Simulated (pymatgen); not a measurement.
# AgAu₃ seen with X-rays and with neutrons

AgAu₃, tetragonal, space group I4/mmm (No. 139); a = 4.105 Å and c = 8.309 Å (computed by DFT). Both patterns were computed from this one structure by kinematic theory, for Mo Kα₁ radiation (0.7093 Å) and neutrons of 2.52 Å (nuclear scattering alone). The axis d doesn’t depend on the wavelength, so lines of the same planes stand at the same place.

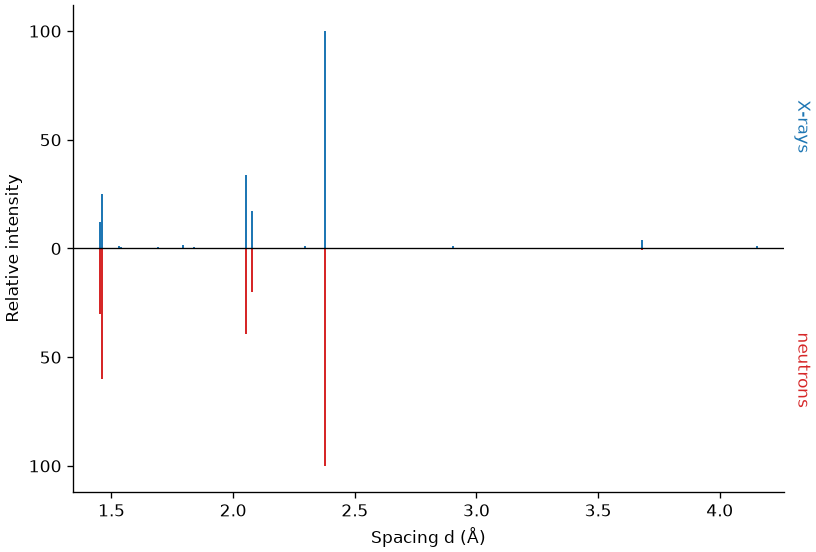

(112), at d = 2.379 Å, is the strongest line with both in the range shown. (204) goes from 25 % with X-rays to 60 % with neutrons. X-rays scatter from electrons, so Au with 79 of them outweighs Ag with 47, and the atoms' scattering falls off towards small d. Neutrons scatter from nuclei, without such a fall-off, and with scattering lengths that have nothing to do with the number of electrons: 7.6 fm for Au and 5.9 fm for Ag. The X-ray pattern was computed with the atoms at rest, the neutron pattern with B factors of 0.3 to 0.4 Å². Both patterns are scaled to their strongest line in the range shown; lines under about 0.5 % are missing. The structure is taken as given: this run doesn't tell whether it is the form that the compound takes at room conditions.

Run times and hardware (pymatgen, AgAu3), all on 1 thread of Arm Neoverse V2, shared host:

| run | wall time |
| --- | --- |
| X-ray powder pattern | 1.2 s |
| neutron powder pattern | 1.2 s |
